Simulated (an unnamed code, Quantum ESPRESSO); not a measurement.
# SmP (Fm-3m): electron-phonon coupling, part 3 of 4

Aim: phonons of metallic SmP (Fm-3m) and how strongly they couple to the electrons.

Quantum ESPRESSO 7.5; DFT PBEsol, scalar-relativistic, plane waves, PseudoDojo norm-conserving, 4f in core pseudopotentials.

So far. Step 7 (Phonons on a q mesh): The acoustic modes at Γ come out as far as 6.0 cm⁻¹ from zero, where they should vanish, a small numerical error. Step 9 (Dispersion): All branches are real along the path. The relaxed cell has a = 5.712 Å (conventional setting).

## Step 10: Density of states

Sums over the zone need many more wavevectors than were solved, so the interpolation is sampled on a dense mesh.

matdyn.in

```
 &input
    asr='crystal',
    flfrc='x.fc',
    dos=.true.,
    fldos='x.dos',
    nk1=14,
    nk2=14,
    nk3=14,
    deltaE=1.0,
    la2F=.true.,
 /
```

The run is started by

```bash
matdyn.x -in matdyn.in > matdyn.out
```

Numbers of over 12 decimals in the logs are rounded to 6 here.

The program printed:

```text
[banner, memory and clock lines left out]
Program MATDYN v.7.5

 mass for atomic type   1 not given; uses mass from file x.fc
 mass for atomic type   2 not given; uses mass from file x.fc
 Norm of the difference between old and new effective charges:    0.000000

 Norm of the difference between old and new force-constants:   5.29857e-05

     Message from routine matdyn:
     Z* not found in file x.fc, TO-LO splitting at q=0 will be absent!
 Norm of the difference between old and new effective charges:    0.000000

 Norm of the difference between old and new force-constants:   0.00021539

 Norm of the difference between old and new effective charges:    0.000000

 Norm of the difference between old and new force-constants:   0.000359605

 Norm of the difference between old and new effective charges:    0.000000

 Norm of the difference between old and new force-constants:   0.000466596

 Norm of the difference between old and new effective charges:    0.000000

 Norm of the difference between old and new force-constants:   0.000920527

 Norm of the difference between old and new effective charges:    0.000000

 Norm of the difference between old and new force-constants:   0.00155126

 Norm of the difference between old and new effective charges:    0.000000

 Norm of the difference between old and new force-constants:   0.00216642

 Norm of the difference between old and new effective charges:    0.000000

 Norm of the difference between old and new force-constants:   0.00271362

 Norm of the difference between old and new effective charges:    0.000000

 Norm of the difference between old and new force-constants:   0.00320577

 Norm of the difference between old and new effective charges:    0.000000

 Norm of the difference between old and new force-constants:   0.00366747

 Norm of the difference between old and new effective charges:    0.000000

 Norm of the difference between old and new force-constants:   0.00411593

Note: The following floating-point exceptions are signalling: IEEE_UNDERFLOW_FLAG
```

This step gave:

| Item | Value |
| --- | --- |
| share of modes beyond 3i cm⁻¹ on the dense interpolated mesh | 0 |
| zero-point energy per atom | 34.7 meV |
| heat capacity at 300 K | 23.11 J/(mol atoms K) |
| vibrational entropy at 300 K | 31.36 J/(mol atoms K) |

Tetrahedra. Phonon density of states against wavenumber; read off at these points; values in 1/cm⁻¹/cell:

```
wavenumber (cm⁻¹)    total        P       Sm
              0.0        0        0        0
             10.0   3.0e-5   1.0e-5   3.0e-5
             20.0   1.4e-4   2.0e-5   1.2e-4
             30.0   8.3e-4   1.3e-4   7.0e-4
             40.0   0.0018   2.7e-4  0.00153
             50.0  0.00382   5.3e-4  0.00329
             60.0  0.00672   8.6e-4  0.00586
             70.0   0.0113  0.00128  0.00998
             80.0   0.0166  0.00163   0.0149
             90.0   0.0258  0.00209   0.0237
            100.0   0.0465   0.0029   0.0436
            110.0   0.0864  0.00273   0.0837
            116.0   0.0813  0.00256   0.0787
            120.0  0.00465   2.9e-4  0.00436
            130.0   0.0198   7.5e-4   0.0191
            136.0   0.0368   8.6e-4   0.0359
            140.0   0.0319   8.5e-4   0.0310
            150.0   0.0274   5.7e-4   0.0269
            160.0  0.00673   1.3e-4   0.0066
            170.0        0        0        0
            180.0        0        0        0
            190.0        0        0        0
            200.0        0        0        0
            210.0        0        0        0
            220.0        0        0        0
            230.0  0.00223  0.00187   3.6e-4
            240.0   0.0378   0.0338  0.00397
            250.0   0.0843   0.0795  0.00478
            254.0    0.131    0.127  0.00433
            260.0   0.0811   0.0772  0.00394
            270.0   0.0172   0.0164   8.1e-4
            280.0   0.0252   0.0244   7.5e-4
            290.0   0.0368   0.0357  0.00111
            292.0   0.0397   0.0385  0.00114
            300.0   0.0225   0.0218   7.1e-4
```

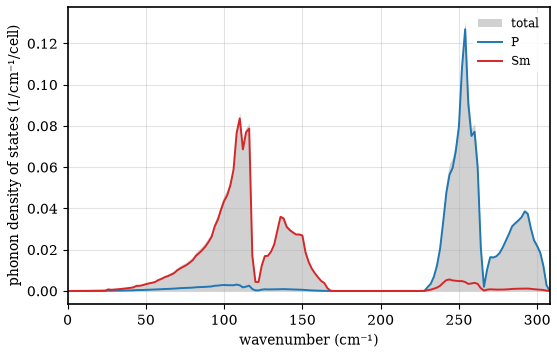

Phonon density of states, plotted against wavenumber.

Harmonic thermodynamic functions per atom, summed over the density of states scaled to three modes an atom; melting is ignored. Thermodynamic functions:

```
T (K)  F_vib (meV/atom)  S (J/mol-atom/K)  C_V (J/mol-atom/K)
    0              34.7                 0                   0
   50             34.31             2.753               6.247
  100              31.1             9.789               14.38
  200              14.1             22.35               21.14
  300            -13.98             31.36               23.11
  400            -50.14             38.13               23.88
  500            -92.54             43.51               24.25
  600              -140             47.95               24.46
  700            -191.7             51.73               24.59
  800            -247.1             55.02               24.67
  900            -305.6             57.93               24.73
 1000              -367             60.53               24.77
```

At 300 K the heat capacity has reached 93 % of the Dulong-Petit value.

## Step 11: Cross-check with the unnamed code

A second program on the same cell, potentials, cutoff and meshes tests the implementation of the phonon response, not its convergence. Its couplings are summed in its own way. Its k mesh is centred on Γ.

This step: DFT PBEsol, scalar-relativistic, plane waves, norm-conserving pseudopotentials, 4f in core (unnamed code).

input.yaml

```yaml
crystal:
  lattice:
    - [-2.856229434, 0.0, 2.856229434]
    - [0.0, 2.856229434, 2.856229434]
    - [-2.856229434, 2.856229434, 0.0]
  atoms:
    - { symbol: Sm, position: [0.0, 0.0, 0.0] }
    - { symbol: P, position: [0.5, 0.5, 0.5] }
kpoints:
  mp_grid: { grid: [12, 12, 12] }
hamiltonian:
  xc: pbesol
  pseudopotentials:
    kind: nc
    paw: { Sm: "pseudopotentials/pbe/nc/lanthanide_3plus/Sm.nc.paw" }
    accuracy: standard
scf:
  occupations: { method: cold, width: 0.27211 }
output:
  eigenvalues: true
basis:
  ecutwfc: 571.439
phonons:
  method: dfpt
  qmesh: [4, 4, 4]
  temperatures: { t_max: 1000, t_step: 50 }
  qpath:
    path:
      - [[0.0, 0.0, 0.0], [0.0, 0.5, 0.5], [0.0, 0.625, 0.375]]
      - [[-0.375, 0.375, 0.0], [0.0, 0.0, 0.0], [0.0, 0.5, 0.0], [-0.25, 0.5, 0.25], [0.0, 0.5, 0.5]]
    npoints: 12
  electrical_resistivity: { temperatures: [77, 300], mesh: [24, 24, 24] }
```

The run is started by

```bash
dft run input.yaml --threads 4 --pin off --max-ram 8192MiB --backend cpu --events-out ev --progress --plain --runs-dir out
```

The program printed:

```text
Warning: basis.ecutwfc = 571.439 eV is below the records' recommended 680.284656 eV, and the density's cutoff is lower with it unless basis.ecutrho_ratio is high enough to keep the records' density cutoff: compare with a run at a higher cutoff
Warning: <dir> the record states the generating functional pbe (its physics header spells it `PBE`), which answers neither for hamiltonian.xc's functional nor for the pbesol family's — results may be inconsistent (PPs are generated against a specific XC)
Engine: dft, aarch64-unknown-linux-gnu
Pseudopotentials: kind: nc
Pseudopotential: Sm, nc, valence charge 11, recommended cutoff 680.284656 eV (normal), <dir>
Pseudopotential: P, nc, valence charge 5, recommended cutoff 598.650497 eV (normal), P.nc.paw (PseudoDojo's, or run here from an input of PseudoDojo's; its table is named by hamiltonian.pseudopotentials.accuracy)
Functional definition: PBEsol
  exchange = pbesol_x
  correlation = pbesol_c
Crystal: 2 atoms, lattice volume = 46.603 Å³
Basis set: ecut = 571.439 eV, 1459 PW (Γ), exchange–correlation on 64×64×64 points (8 copies of the dense FFT grid, shifted against one another)
Bands: 12, of which v1, the nominal top of the filled ones, is band 8 counted from 1 (7 counted from 0)
Symmetry: 48 space group operations
k-points: 72 of 1728
Non-local potential: Sm, projectors of the file, l = 0: 2, l = 1: 2, l = 2: 2, l = 3: 1
Non-local potential: P, projectors of the file, l = 0: 2, l = 1: 2, l = 2: 2
Initial density: superposition of atomic densities (chi_scale 0.1, normalization cell, long waves kept (reshape's long-wave potential 0.00 eV rms))
Initial wavefunctions: pseudopotential atomic-orbital guess
Functional: x = pbesol(κ = 0.804, μ = 0.123457), c = pbesol(β = 0.046)
SCF iter   1: F=—  HF=-1279.469495 eV  |F-HF|=—  |Δ(HF+E_count)|=         —  Δρ=2.10e-2  dr2=2.32e-1  ethr=3.10e-3  ⟨swp⟩=6.2  Hψ=5590  notcnv=0
preconditioner: auto → Kerker (q_TF=auto, 2.283 Å⁻¹)  [metal: Δε(μ)=0.145 eV  Ē_g=14.379 eV  σ=0.272 eV  W_gap=0.38  n_scr=14 (ndim 8)  ℏωp=20.4 eV  f_vac=0.000  D(μ)=0.18/eV (n_scr^D=0)]
SCF iter   2: F=—  HF=-1279.445325 eV  |F-HF|=—  |Δ(HF+E_count)|=   2.42e-2  S|Δr|=    0.00e0  Δρ=1.31e-2  dr2=8.17e-2  ethr=1.45e-3  ⟨swp⟩=1.2  Hψ=1457  notcnv=0
SCF iter   3: F=—  HF=-1279.436567 eV  |F-HF|=—  |Δ(HF+E_count)|=   8.76e-3  S|Δr|=    0.00e0  Δρ=1.86e-3  dr2=2.13e-3  ethr=5.11e-4  ⟨swp⟩=2.1  Hψ=1096  notcnv=0
SCF iter   4: F=—  HF=-1279.436573 eV  |F-HF|=—  |Δ(HF+E_count)|=   6.04e-6  S|Δr|=    0.00e0  Δρ=5.51e-4  dr2=1.33e-4  ethr=1.33e-5  ⟨swp⟩=2.2  Hψ=1190  notcnv=0
SCF iter   5: F=—  HF=-1279.436603 eV  |F-HF|=—  |Δ(HF+E_count)|=   3.00e-5  S|Δr|=    0.00e0  Δρ=7.76e-5  dr2=1.12e-6  ethr=8.30e-7  ⟨swp⟩=2.6  Hψ=1438  notcnv=0
SCF iter   6: F=—  HF=-1279.436604 eV  |F-HF|=—  |Δ(HF+E_count)|=   1.08e-6  S|Δr|=    0.00e0  Δρ=1.01e-5  dr2=3.83e-8  ethr=6.99e-9  ⟨swp⟩=2.4  Hψ=1441  notcnv=0
SCF iter   7: F=—  HF=-1279.436604 eV  |F-HF|=—  |Δ(HF+E_count)|=   5.97e-9  S|Δr|=    0.00e0  Δρ=1.59e-6  dr2=7.23e-10  ethr=2.39e-10  ⟨swp⟩=2.5  Hψ=1421  notcnv=0
SCF iter   8: F=—  HF=-1279.436604 eV  |F-HF|=—  |Δ(HF+E_count)|=  8.89e-11  S|Δr|=    0.00e0  Δρ=1.87e-7  dr2=1.63e-11  ethr=4.52e-12  ⟨swp⟩=2.3  Hψ=1484  notcnv=0
SCF iter   9: F=-1279.436604 eV  HF=-1279.436604 eV  |F-HF|=2.27e-13  |Δ(HF+E_count)|=  2.96e-12  S|Δr|=    0.00e0  Δρ=1.82e-8  dr2=1.10e-13  ethr=1.00e-12  ⟨swp⟩=6.7  Hψ=4497  notcnv=0
SCF 1 converged in 9 iterations: F = -1279.436604 eV  dr2 = 1.10e-13
Initial density: read from a saved state, or passed on in memory by an earlier SCF of this step, an earlier step, the calling program or the single point that the run made first
iter 1 solved again at ethr=6.73e-7 eV; its pass at ethr=3.10e-3 eV (dr2=1.08e-4 eV) is discarded
[...]
eigensolver tolerance schedule: the retry pair's looser diagonalisation over-reported the residual by 47967.30 of it (diagonalisation noise at an unbounded share of the residual, at the tolerance the schedule requests for it); recorded, not acted on — ethr = c·dr2/N_el stays at c = 1.0e-1
preconditioner: auto → Kerker (q_TF=auto, 2.283 Å⁻¹)  [metal: Δε(μ)=0.184 eV  Ē_g=14.336 eV  σ=0.272 eV  W_gap=0.46  n_scr=14 (ndim 8)  ℏωp=20.4 eV  f_vac=0.000  D(μ)=0.21/eV (n_scr^D=0)]
[...]
SCF iter   7: F=-1279.436604 eV  HF=-1279.436604 eV  |F-HF|=3.64e-12  |Δ(HF+E_count)|=  2.05e-12  S|Δr|=    0.00e0  Δρ=8.62e-8  dr2=4.71e-12  ethr=1.00e-12  ⟨swp⟩=2.5  Hψ=1852  notcnv=0
SCF 2 converged in 7 iterations: F = -1279.436604 eV  dr2 = 4.71e-12
phonons: the bands overlap, so this run is a metal and interpolates without the dipole-dipole term. If the crystal is really an insulator or semiconductor, its LO-TO splitting is missing
NSCF: frozen V_eff on 72 k-points
NSCF: frozen V_eff on 163 k-points
DFPT response loops at q = (0, 0, 0) (fractional): preconditioner auto → Kerker (q_TF=auto, 2.283 Å⁻¹) (partly filled bands, converged f_vac=0.000); β = 1.00, the filter's whole step (`scf.mixing.beta` (0.50) is not read by the response loops under this deck's `scf.mixing.preconditioner`; to damp them name `kerker` or `kerker_dos`, under which they read `scf.mixing.beta`, and type it under 1.00, their step now; both keys bind the ground state too); Broyden in place of MSR1
NSCF: frozen V_eff on 1872 k-points
DFPT response loops at q = (0, 0, 0.25) (fractional): mixed as the last ones told, above
NSCF: frozen V_eff on 952 k-points
DFPT response loops at q = (0, 0, -0.5) (fractional): mixed as the last ones told, above
NSCF: frozen V_eff on 1020 k-points
DFPT response loops at q = (0, 0.25, 0.25) (fractional): mixed as the last ones told, above
NSCF: frozen V_eff on 3456 k-points
DFPT response loops at q = (0, 0.25, -0.5) (fractional): mixed as the last ones told, above
NSCF: frozen V_eff on 1872 k-points
DFPT response loops at q = (0, 0.25, -0.25) (fractional): mixed as the last ones told, above
NSCF: frozen V_eff on 560 k-points
DFPT response loops at q = (0, -0.5, -0.5) (fractional): mixed as the last ones told, above
NSCF: frozen V_eff on 1020 k-points
DFPT response loops at q = (0.25, -0.5, -0.25) (fractional): mixed as the last ones told, above
SCF iter   1: F=—  HF=-1279.469495 eV  |F-HF|=—  |Δ(HF+E_count)|=         —  Δρ=2.10e-2  dr2=2.32e-1  ethr=3.10e-3  ⟨swp⟩=6.2  Hψ=5590  notcnv=0
SCF iter   2: F=—  HF=-1279.445325 eV  |F-HF|=—  |Δ(HF+E_count)|=   2.42e-2  S|Δr|=    0.00e0  Δρ=1.31e-2  dr2=8.17e-2  ethr=1.45e-3  ⟨swp⟩=1.2  Hψ=1457  notcnv=0
[...]
NSCF: frozen V_eff on 72 k-points
NSCF: frozen V_eff on 72 k-points
[...]
SCF converged after 9 iterations
Stability not checked: this state was not tested for a lower state beside it, because cold or Methfessel-Paxton smearing, or corrected tetrahedra, fill the levels in a way that the test cannot read (fill_not_monotonic; see scf.lower_state_search)
Free energy (F): -1279.436604 eV
Harris-Foulkes:  -1279.436604 eV  (|F-HF|=2.27e-13)
Internal energy: -1279.443337 eV  (E = F + TS)
E sigma→0 (E₀):  -1279.438849 eV
Entropy (-TS):   0.006733 eV (3.366 meV/atom)
Fermi energy:    9.941625 eV
Step filling:    the computed levels leave a gap of 0.0495 eV = 0.2 smearing widths at the electron count; against every level under it full and every level over it empty, smearing changes F+E_penalty+E_count by +1.058 meV and its σ→0 estimate by -1.186 meV
--- Per-component energies (eV) ---
  E_band       = -67.708244
  E_kinetic    = 327.920949
  E_local      = -488.018318  (includes V_loc(G=0)·N_el)
  E_nonlocal   = 61.825206
  E_hartree    = 139.733436
  E_xc         = -326.142865
  E_vxc        = -248.902951  (∫ρ·V_xc dr)
  E_ewald      = -994.761745
  E_smearing   = 0.006733  (= −TS)
  E_closure    = 0.000000  (closes the sum)
  Σ components = -1279.436604   (vs F -1279.436604, Δ=0.00e0)
--- Band table (eV; the first three rows and the last of 72) ---
  k-point 0: bands = [... 4 lower, -0.1797, 10.4986, 10.4986, 10.4986, 11.3717, 11.3717, 11.3717, 12.2283]
  k-point 1: bands = [... 4 lower, -0.0779, 9.8350, 10.0188, 10.0188, 11.5506, 11.5506, 11.6762, 12.8020]
  k-point 2: bands = [... 4 lower, 0.2090, 8.7580, 9.2932, 9.2932, 11.9326, 11.9326, 11.9748, 13.9515]
  k-point 71: bands = [... 4 lower, 1.0298, 7.7603, 8.1480, 8.1480, 12.9432, 12.9432, 14.5217, 15.4708]
--- Phonons (Γ-DFPT): 2 representative perturbations + reference (Σ response iterations 7) ---
  ASR residual: 1.274e-5 → 0.000e0 eV/Å²; symmetrization residual: 3.797e-8 eV/Å²
  ASR residual per site (eV/Å²): 2.75e-6 1.27e-5
  Γ frequencies (cm⁻¹): 0.00 0.00 0.00 227.41 227.41 227.41
--- Phonons (arbitrary-q DFPT): 8 irreducible q on the 4×4×4 mesh ---
  q = [0.0000, 0.0000, 0.0000] (star 1, of the zone-centre solve; hermiticity 1.55e-8, symmetrization 6.18e-15): -0.00 -0.00 -0.00 227.41 227.41 227.41
  q = [0.0000, 0.0000, 0.2500] (star 8, 2 solved perturbations on 936 of 1728 k-point pairs; hermiticity 1.56e-9, symmetrization 7.79e-10, the responses' own estimated error 1.3e-7 eV/Å²): 78.00 78.00 111.78 244.02 244.02 296.02
  q = [0.0000, 0.0000, -0.5000] (star 4, 2 solved perturbations on 476 of 1728 k-point pairs; hermiticity 5.76e-10, symmetrization 2.88e-10, the responses' own estimated error 1.2e-7 eV/Å²): 108.97 108.97 168.25 252.98 252.98 302.93
  q = [0.0000, 0.2500, 0.2500] (star 6, 4 solved perturbations in 1608 linear systems a pass and spin channel, the states on 510 of 1728 k-point pairs; hermiticity 1.71e-9, symmetrization 1.23e-9, the responses' own estimated error 1.6e-7 eV/Å²): 64.65 64.65 124.97 240.00 240.00 282.37
  q = [0.0000, 0.2500, -0.5000] (star 24, 4 solved perturbations in 5328 linear systems a pass and spin channel, the states on 1728 of 1728 k-point pairs; hermiticity 1.17e-9, symmetrization 2.40e-10, the responses' own estimated error 1.3e-7 eV/Å²): 104.36 113.60 139.96 245.90 261.71 285.51
  q = [0.0000, 0.2500, -0.2500] (star 12, 4 solved perturbations in 2892 linear systems a pass and spin channel, the states on 936 of 1728 k-point pairs; hermiticity 2.16e-9, symmetrization 1.19e-9, the responses' own estimated error 1.3e-7 eV/Å²): 89.53 109.51 149.13 255.39 257.69 293.45
  q = [0.0000, -0.5000, -0.5000] (star 3, 4 solved perturbations in 886 linear systems a pass and spin channel, the states on 280 of 1728 k-point pairs; hermiticity 1.86e-9, symmetrization 6.57e-11, the responses' own estimated error 1.2e-7 eV/Å²): 95.68 95.68 123.87 232.66 232.66 268.39
  q = [0.2500, -0.5000, -0.2500] (star 6, 4 solved perturbations in 1544 linear systems a pass and spin channel, the states on 510 of 1728 k-point pairs; hermiticity 1.50e-9, symmetrization 3.39e-10, the responses' own estimated error 1.3e-7 eV/Å²): 111.07 111.07 135.52 260.79 260.79 276.36
  sum rule: each row above includes the acoustic sum rule's correction from the zone centre's row sums; it moved no ω² by more than (0.33 cm⁻¹)²
  mesh force constants: q→R imaginary residual 2.76e-18; ASR residual 1.274e-5 → 0.000e0 eV/Å²; symmetrization residual 7.994e-15 eV/Å²
  interpolated dispersion: 74 rows × 6 modes
  density of states and harmonic sums: on the 20×20×20 q-mesh, interpolated from the force constants of a 4×4×4 supercell (no non-analytic term)
  largest difference from the sums on the solved wave vectors: F 1.23e-2 eV, S 1.63e-5 and C_V 4.01e-6 eV/K
  zero-point energy: 0.069380 eV/cell   skipped modes (ω ≤ 0): 3   left out of the sums: 6.25e-5 of the cell's modes: C_V's classical limit lies that fraction below 3 k_B per atom; for a crystal, a wire or a layer, F and S can be off by more, and a phonons.interpolated_qmesh denser along its periods is the remedy for the sampling
--- Electrical resistivity: potentials and phonons of a 4×4×4 supercell ---
  scattering by harmonic phonons alone, with no dipole-dipole term; scattering by other electrons, impurities, surfaces and spin disorder is left out, and so is spin–orbit coupling
  the resistivity is that of a variational response, whose dependence on the energy is improved iteratively
  at the Fermi level of each mesh (of a tensor a third of its trace):
           mesh   spin    states/(eV spin)  plasma energy (eV)         λ      λ_tr    ħω_log (meV)
       24×24×24                     0.1209              2.4920    0.1175    0.1278          24.568
       12×12×12                     0.1115              2.3107    0.1097    0.1167          25.073
          6×6×6                     0.1692              1.9821    0.1426    0.1492          26.379
  resistivity on the deck's mesh, µΩ·cm:
     T (K)       trace/3  mesh converged            xx            yy            zz    lowest order   relaxation time
     77.00      1.5596e0              no      1.5596e0      1.5596e0      1.5596e0        2.0880e0          1.5204e0
    300.00      2.1790e1              no      2.1790e1      2.1790e1      2.1790e1        2.2628e1          2.0505e1
  mean free path at 77 K (of a tensor a third of its trace): 435 nm by what each carries, 350 by the Fermi surface alone
  Hall coefficient in a weak field at 77 K (a third of the trace): 1.808e-9 m³/C (as a tensor it moves by 6.7 % between the two finest meshes); by each state's relaxation time: 1.073e-9 m³/C; by a constant relaxation time: -7.660e-10 m³/C
  mean free path at 300 K (of a tensor a third of its trace): 27.4 nm by what each carries, 25.1 by the Fermi surface alone
  Hall coefficient in a weak field at 300 K (a third of the trace): 6.982e-10 m³/C (as a tensor it moves by 22.7 % between the two finest meshes); by each state's relaxation time: 3.921e-10 m³/C; by a constant relaxation time: -8.131e-10 m³/C
  the resistivity times a path that all electrons share, by the Fermi surface of the deck's mesh alone (a third of the trace): 5.461e-15 Ω·m²
  not converged in the mesh (λ; λ_tr; the resistivity at 77 K by 4.99 %; the resistivity at 300 K by 6.34 %): between neighbouring meshes, the two finest first, λ moves by 6.64 % and 30.00 %, λ_tr by 8.67 % and 27.83 % and the resistivity by up to 6.34 % and 69.94 %; an estimate, no bound, puts it up to 4.6e-8 % above the Boltzmann equation's exact value after up to 4 iterations (at most 30 are made, fewer where the estimate is under 1.0e-6 % of each spin channel's own resistivity)
  vibrations of 64 cells: unjudged by the run; compare a larger repeat
  the changes of the potential over all sites missed a rigid shift's by 0.00 % (the site terms' by 0.00 %)
  at the force constants' own smearing the fine mesh and the k-points of their solves give squared frequencies that differ by 0.8 % of the larger at the most, at (0, -0.5, -0.5)
```

Wall time 6.6 min (4 threads); peak memory 4.8 GiB; 26 min of CPU time.

Read from the output:

| Quantity | Value |
| --- | --- |
| sum-rule residual before enforcement | 1.27e-5 eV/Å² |
| electron-phonon coupling constant | 0.1175 |
| logarithmic mean frequency weighted by the coupling | 285.1 K |
| highest optical zone-centre mode (no LO-TO term) | 227.4 cm⁻¹ |
| lowest optical zone-centre mode | 227.4 cm⁻¹ |
| lowest mode on the q mesh (acoustic ones at the zone centre apart) | 64.65 cm⁻¹ |
| zero-point energy per atom | 34.69 meV |
| vibrational entropy at 300 K | 31.38 J/(mol atoms K) |

(Part 3 of 4 ends here.)

[Host names and launcher messages were left out of these logs when they were recorded.]

[Logs are printed without paths, hosts, clocks, repeated set-up lines and the standing remarks that a program may print on its own settings, such as how far it seeks lower states.]

[Hosts, paths, dates, database ids (printed as entryN), source tags and the programs' standing remarks are cut or masked in the printed files.]
